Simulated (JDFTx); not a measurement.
System: KI, space group Pm-3m (No. 221).

Structure:
```xyz
2
Lattice="4.2912 0.0000 0.0000 0.0000 4.2912 0.0000 0.0000 0.0000 4.2912" Properties=species:S:1:pos:R:3 pbc="T T T"
I     2.1456    2.1456    2.1456
K     0.0000    0.0000    0.0000
```

Method: plane-wave DFT, no spin polarisation; energies at scaled volumes of the given cell, shape and fractions fixed, counted from the fit's minimum, third-order Birch-Murnaghan fit (JDFTx 1.7.0 (patched build)). Level: PBE.

- k mesh: 6×6×6
- occupations: Fermi–Dirac
- smearing width: 0.05 eV
- potentials: PseudoDojo SR PBE 0.5 standard
- wave cutoff: 1007 eV
- density cutoff: 8055 eV

Predict the energy against volume. The volume takes the values 37.14, 37.93, 38.72, 39.51, 40.30, 41.09, 41.88 Å³/atom.

A third-order Birch–Murnaghan fit gives V0 = 40.91 Å³/atom, B0 = 12.5 GPa and B′ = 4.8. The energy is 16.33 meV/atom at volume 37.14 Å³/atom and 0.85 meV/atom at 41.88 Å³/atom; the lowest computed point is at volume 41.09 Å³/atom (0.03 meV/atom), and no other minimum shows.

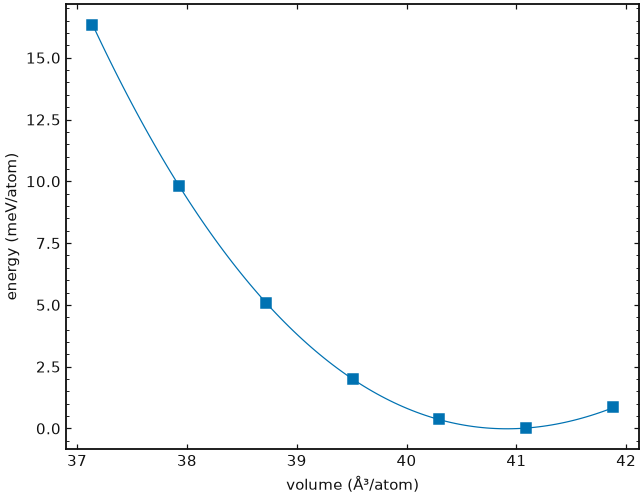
